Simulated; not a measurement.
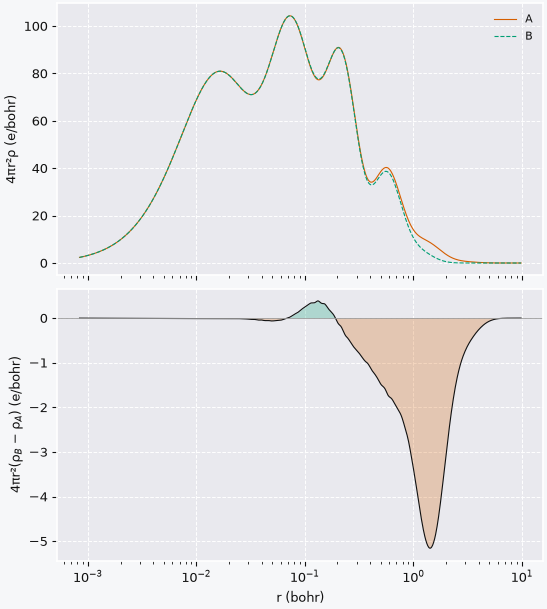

Two charge states of neodymium were computed: Nd³⁺ in [Xe] 4f2 6s1 (4f5/2: 2); Nd¹¹⁺ in [Kr] 4d10 5s1 5p2 (5p1/2: 2). The calculation used the in-house radial solver at this level: Dirac Kohn-Sham, PBE, spin-unpolarised, spherical densities, finite nucleus.

The plot shows both radial densities and the radial density of run B less that of run A; on the logarithmic r axis, areas aren't charges.

**Assign A and B and describe the change of the density.**

A is Nd³⁺ in [Xe] 4f2 6s1 (4f5/2: 2); B is Nd¹¹⁺ in [Kr] 4d10 5s1 5p2 (5p1/2: 2). B holds hardly more charge than A anywhere and 8.0 electrons fewer where it is negative (most at r = 1.4 bohr), a net change of −8. The energy of B less that of A is 856.3 eV.

Cost: of two timed runs behind this, the shorter took 0.11 s of wall time and the longer 0.12 s, on one thread (processor not recorded).
